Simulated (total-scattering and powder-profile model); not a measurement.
# When intensities mislead: texture in MoAs₂

MoAs₂ (space group C2/m, No. 12), with a = 9.070 Å, b = 3.325 Å, c = 7.749 Å and β = 119.4° (computed by DFT). The lines were simulated for Cu Kα₁ and Kα₂ radiation, once for crystallites that point in all directions alike and once for a sample with a preferred orientation. Lines that stand closer than their width are drawn as one, and each pattern is scaled to its own strongest.

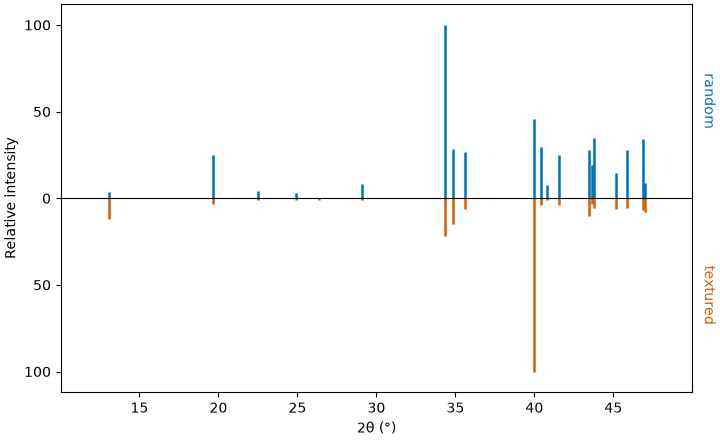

The clearest sign is the peak at 34.3°, (111): 100 % of the strongest in the random powder, 22 % in the textured one. The texture follows the March–Dollase function with parameter 0.5, under 1: crystallites lie mostly with (001) planes parallel to the sample's surface, as plates do, and reflections of planes near to them gain. All lines stay in place. Only the intensities mislead, for instance when they are used to find atomic positions or phase fractions.
